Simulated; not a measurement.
**From LDA to G0W0: CaSnO3 (R-3)**

Wanted: the gap of CaSnO3 (R-3) with a many-body correction, and the time that it takes.

Calculated with an electronic-structure code; LDA, then G0W0 on it, plane waves, PAW.

### 1. Set-up

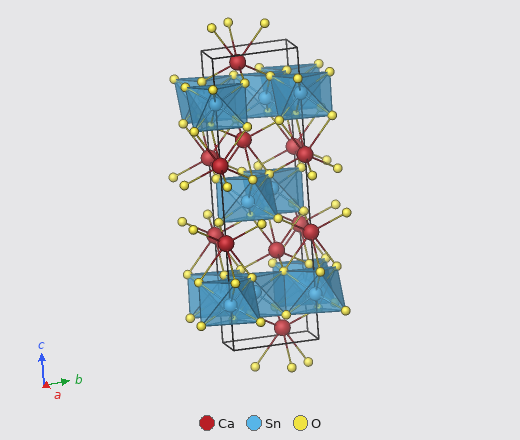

The cell as given, slightly off an axis (calcium red, tin blue, oxygen yellow). This picture shows the conventional cell, with its axes. Some periodic images of atoms are drawn too.

The cell and positions come from the Crystallography Open Database and are kept as given unless a step says otherwise. The default PAW set here is soft_2. Its files were made with PBE.

### 2. Bands along the symmetry lines

Levels along a band path and on the mesh show where this functional puts the band edges.

This step: DFT, LDA, plane waves, PAW.

File input.yaml:

```yaml
crystal:
  lattice:
    - [2.7435189152, 1.5839713842, 5.0955018022]
    - [-2.7435189152, 1.5839713842, 5.0955018022]
    - [0.0, -3.1679427685, 5.0955018022]
  atoms:
    - { symbol: Ca, position: [0.633, 0.633, 0.633] }
    - { symbol: Ca, position: [0.367, 0.367, 0.367] }
    - { symbol: Sn, position: [0.8447, 0.8447, 0.8447] }
    - { symbol: Sn, position: [0.1553, 0.1553, 0.1553] }
    - { symbol: O, position: [0.8, 0.04, 0.447] }
    - { symbol: O, position: [0.04, 0.447, 0.8] }
    - { symbol: O, position: [0.447, 0.8, 0.04] }
    - { symbol: O, position: [0.2, 0.96, 0.553] }
    - { symbol: O, position: [0.96, 0.553, 0.2] }
    - { symbol: O, position: [0.553, 0.2, 0.96] }
kpoints:
  mp_grid: { grid: [6, 6, 6] }
  band_path:
    path:
      - [[0.0, 0.0, 0.0], [-0.5, -0.5, -0.5], [-0.5, -0.23108797, -0.76891203]]
      - [[-0.23108797, 0.23108797, -0.5], [0.0, 0.0, -0.5], [0.0, 0.0, 0.0], [0.0, 0.36554398, -0.36554398]]
      - [[-0.36554398, 0.0, -0.63445602], [-0.5, 0.0, -0.5], [0.0, 0.0, 0.0]]
    npoints: 10
hamiltonian:
  xc: lda
scf:
  occupations: { method: fermi_dirac, width: 0.02 }
  n_extra_bands: 7
output:
  eigenvalues: true
  write_density: true
  write_potential: true
  elf: true
  volumetric_format: npy
```

Command:

```bash
> dft run input.yaml --threads 3 --pin off --max-ram 64512MiB --backend cuda --events-out ev --progress --plain --runs-dir out --devices 1 --max-vram 24GiB  # rebuilt from the run's record
```

Numbers of over 12 decimals in the logs are rounded to 6 here.

Output:

```text
scf.n_extra_bands = 7 over 42 filled bands (N_el = 84.0): the run solves 49 bands
GPUs: using 1 of 1 available (devices: 1).
Engine: dft, x86_64-unknown-linux-gnu
Pseudopotentials: kind: paw
Pseudopotential: Ca, paw, valence charge 10, recommended cutoff 420 eV (normal), Ca.paw
Pseudopotential: Sn, paw, valence charge 14, recommended cutoff 420 eV (normal), Sn.paw
Pseudopotential: O, paw, valence charge 6, recommended cutoff 420 eV (normal), O.paw
Functional definition: SPW92
  exchange = slater_x
  correlation = pw_c
device memory: the entry about to start is reckoned to put 5.1 GiB on a device that reports 66.7 GiB free (of which the cap on the GPU budget leaves the run 24.0 GiB)
GPU FFT provider: cuFFT
GPU libraries: cuBLAS 13.8.2, cuFFT 12.4.0, cuSOLVER 12.3.4
Crystal: 10 atoms, lattice volume = 132.860 Å³
Basis set: ecut = 420 eV, 2579 PW (Γ)
Bands: 49, of which v1, the nominal top of the filled ones, is band 42 counted from 1 (41 counted from 0)
Symmetry: 6 space group operations
Space group: R-3 (ITA 148), of the structure as read, at distance tolerance 5.1e-5 Å
k-points: 40 of 216
Non-local potential: Ca, projectors of the file, l = 0: 3, l = 1: 2, l = 2: 2
Non-local potential: Sn, projectors of the file, l = 0: 2, l = 1: 2, l = 2: 2, l = 3: 2
Non-local potential: O, projectors of the file, l = 0: 2, l = 1: 2, l = 2: 1
PAW form: soft (Blöchl's): semilocal exchange-correlation on the pseudo side does not see the compensation charge
PAW frozen core: Ca, regenerated for the run's functional, and the local potential with it (the file was generated under x = pbe(κ = 0.804, μ = 0.219515), c = pbe(β = 0.066725))
PAW frozen core: Sn, regenerated for the run's functional, and the local potential with it (the file was generated under x = pbe(κ = 0.804, μ = 0.219515), c = pbe(β = 0.066725))
PAW frozen core: O, regenerated for the run's functional, and the local potential with it (the file was generated under x = pbe(κ = 0.804, μ = 0.219515), c = pbe(β = 0.066725))
PAW one-centre angular grid: Ca, 110 points (default); XC on 64 Gauss nodes
PAW one-centre angular grid: Sn, 590 points (default); XC on 64 Gauss nodes
PAW one-centre angular grid: O, 110 points (default); XC on 64 Gauss nodes
Initial density: superposition of atomic densities (neutral atoms: chi_scale 0, normalization atom), corrected by the library's trained network
Initial wavefunctions: pseudopotential atomic-orbital guess
GPU buffer pool allocated for 91125 grid points (all kernels)
GPU transforms: local potential and band sums: pruned to the plane-wave sphere, on 45×45×45
Functional: x = slater, c = lda
SCF iter   1: F=—  HF=-18643.986835 eV  |F-HF|=—  |Δ(HF+E_count)|=         —  Δρ=1.64e-2  dr2=3.12e-1  ethr=1.77e-3  ⟨swp⟩=10.8  Hψ=9974  notcnv=0
preconditioner: auto → Resta (q_TF=auto, 2.528 Å⁻¹)  ε∞=3.8  [insulator: Δε(μ)=3.087 eV  Ē_g=17.227 eV  σ=0.020 eV  W_gap=1.00  n_scr=34 (ndim 8)  ℏωp=28.8 eV  f_vac=0.048  D(μ)=0.00/eV (n_scr^D=0)  ε∞_Penn≈3.8]
SCF iter   2: F=—  HF=-18643.903363 eV  |F-HF|=—  |Δ(HF+E_count)|=   8.35e-2  Δρ=4.85e-3  dr2=1.23e-2  ethr=3.71e-4  ⟨swp⟩=2.0  Hψ=3199  notcnv=0  defer=100
SCF iter   3: F=—  HF=-18643.899657 eV  |F-HF|=—  |Δ(HF+E_count)|=   3.71e-3  Δρ=2.07e-3  dr2=3.48e-3  ethr=1.47e-5  ⟨swp⟩=2.4  Hψ=3463  notcnv=0  defer=100
SCF iter   4: F=—  HF=-18643.898721 eV  |F-HF|=—  |Δ(HF+E_count)|=   9.36e-4  Δρ=7.59e-4  dr2=5.49e-4  ethr=4.14e-6  ⟨swp⟩=1.8  Hψ=1923  notcnv=0  defer=100
SCF iter   5: F=—  HF=-18643.898480 eV  |F-HF|=—  |Δ(HF+E_count)|=   2.41e-4  Δρ=1.22e-4  dr2=1.98e-5  ethr=6.54e-7  ⟨swp⟩=3.0  Hψ=3687  notcnv=0  defer=100
SCF iter   6: F=—  HF=-18643.898722 eV  |F-HF|=—  |Δ(HF+E_count)|=   2.42e-4  Δρ=1.50e-5  dr2=4.87e-7  ethr=2.36e-8  ⟨swp⟩=2.0  Hψ=3597  notcnv=0  defer=100
SCF iter   7: F=-18643.898722 eV  HF=-18643.898722 eV  |F-HF|=1.28e-9  |Δ(HF+E_count)|=   3.99e-8  Δρ=2.99e-6  dr2=1.53e-8  ethr=1.19e-10  ⟨swp⟩=10.2  Hψ=6423  notcnv=0
SCF 1 converged in 7 iterations: F = -18643.898722 eV  dr2 = 1.53e-8
  greatest PAW one-centre occupation: 0.998 electrons in one spin orbital (limit 2), on the Sn atom at site 2 (counted from 0), in its partial waves of l = 2
device memory: the entry about to start is reckoned to put 7.1 GiB on a device that reports 66.5 GiB free (of which the cap on the GPU budget leaves the run 24.0 GiB)
NSCF: frozen V_eff on 73 k-points, pencils in batches of 32, up to order 216
SCF converged after 7 iterations
Free energy (F): -18643.898722 eV
Harris-Foulkes:  -18643.898722 eV  (|F-HF|=1.28e-9)
Internal energy: -18643.898722 eV  (E = F + TS)
E sigma→0 (E₀):  -18643.898722 eV
Fermi energy:    9.026204 eV
--- Per-component energies (eV) ---
  E_band       = -392.554414
  E_kinetic    = 1992.326753
  E_local      = -5371.672074  (includes V_loc(G=0)·N_el)
  E_nonlocal   = 384.641638
  E_hartree    = 2399.589664
  E_xc         = -1462.601938
  E_vxc        = -1097.519410  (∫ρ·V_xc dr)
  E_paw        = -10529.072969  (= ΣΔE_a)
  E_vpaw       = -1099.529883  (= ΣTr[D̂ρ^β])
  E_aug_tail   = 0.014891  (compensation charges beyond the density's cutoff)
  E_ewald      = -6059.122345
  E_core_change = 1.997657  (= ΣΔE_core)
  E_smearing   = -0.000000  (= −TS)
  E_closure    = 0.000000  (closes the sum)
  Σ components = -18643.898722   (vs F -18643.898722, Δ=0.00e0)
--- Band table (eV; the first three rows and the last of 40) ---
  k-point 0: bands = [... 38 lower, 6.9839, 7.0036, 7.0333, 7.0333, 10.6192, 13.8417, 14.0751, 14.0751, ... 3 higher]
  k-point 1: bands = [... 38 lower, 6.9316, 6.9994, 7.1097, 7.2013, 11.1452, 13.6897, 13.8770, 13.9555, ... 3 higher]
  k-point 2: bands = [... 38 lower, 6.9971, 7.0966, 7.1422, 7.2316, 12.1968, 13.5273, 13.7149, 13.8905, ... 3 higher]
  k-point 39: bands = [... 38 lower, 7.1450, 7.1450, 7.1511, 7.1511, 12.0187, 13.7406, 14.2604, 14.2604, ... 3 higher]
```

It took 3 s on 1 × NVIDIA H100 80GB HBM3 (shared by 3 runs) with 3 threads of AMD EPYC 7R13 (Zen 3), shared host; peak memory 1 GiB.

The column dr2 measures how far the density is from self-consistency, as an energy; F and HF (Harris–Foulkes) agree once it is small.

Numbers from this step:

| Item | Value |
| --- | --- |
| filled bands | 42 |
| gap | 3.240 eV |
| valence top at | k = (0.167, 0.333, -0.167) |
| conduction bottom at | Γ |
| least direct gap | 3.586 eV |

Over mesh and path the gap is 3.240 eV, from k = (0.167, 0.333, -0.167) to k = Γ. The least direct gap found is 3.586 eV, at k = Γ.

The electronic bands at the labelled points (eV, zero at the top of the highest nominally filled band):

```
     point  band 39  band 40  band 41  band 42  band 43  band 44  band 45  band 46
         Γ    -0.40    -0.38    -0.35    -0.35     3.24     6.46     6.70     6.70
         T    -0.23    -0.23    -0.23    -0.23     4.64     6.36     6.88     6.88
        H2    -0.36    -0.30    -0.26    -0.12     5.62     5.91     6.26     6.51
jump to H0    -0.36    -0.30    -0.26    -0.12     5.62     5.91     6.26     6.51
         L    -0.36    -0.25    -0.23    -0.21     5.52     6.03     6.47     6.49
         Γ    -0.40    -0.38    -0.35    -0.35     3.24     6.46     6.70     6.70
        S0    -0.37    -0.31    -0.28    -0.10     5.66     5.90     6.11     6.56
jump to S2    -0.37    -0.31    -0.28    -0.10     5.66     5.90     6.11     6.56
         F    -0.48    -0.42    -0.26    -0.22     5.52     5.73     6.43     6.47
         Γ    -0.40    -0.38    -0.35    -0.35     3.24     6.46     6.70     6.70
```

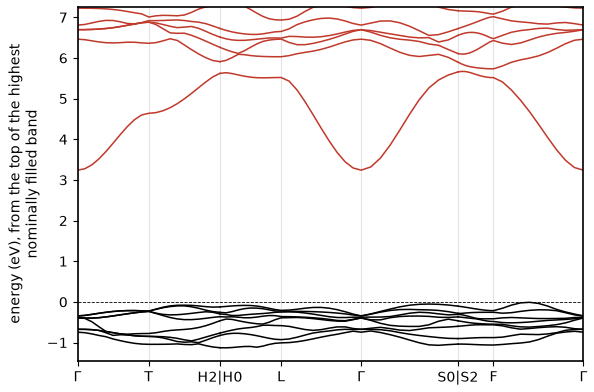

Electronic bands along the path; lines of filled and empty bands in two colours.

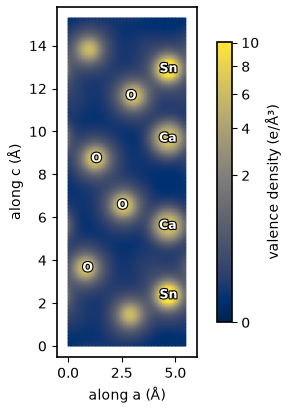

Valence density in the ac plane of the conventional cell at fractional y = 0.000, with atoms of Ca and Sn and O within 0.2 Å of it. It is the smooth field of the valence electrons, not physical close to the nuclei. The map starts off the cell's origin, so that atoms lie inside it. The colour scale is stretched toward low values.

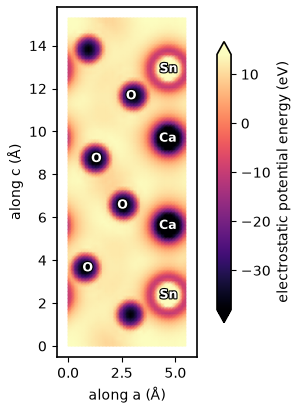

Electrostatic potential energy in the ac plane of the conventional cell at fractional y = 0.000, with atoms of Ca and Sn and O within 0.2 Å of it. With pseudopotentials it is smooth inside the atoms' cores, unlike the true potential. The map starts off the cell's origin, so that atoms lie inside it.

(Part 1 of 3 ends here.)

[Paths, hosts, dates, memory and timing lines, banners, echoed tables and standing remarks are left out of the program output.]

[Logs are printed without paths, hosts, clocks, repeated set-up lines and the standing remarks that a program may print on its own settings, such as how far it seeks lower states.]

[Runs of the session that timed out or met a known fault of the program may be left out.]

[Cells called generated may have been cut or substituted from an entry of the Crystallography Open Database or the Materials Project.]

[Hosts, paths, dates, database ids (printed as entryN), source tags and the programs' standing remarks are cut or masked in the printed files.]

[Where an RPA ε∞ is given, it is that of the G0W0 mesh and is not shown converged in it. Names of k-points follow the symmetry that the program found, which can be lower than the space group named. Band edges on a path are those of the sampled points; other points can move an edge, and change direct to indirect where valleys lie close.]

[Hybrid gaps are those of their k-mesh and are not shown converged in it.]
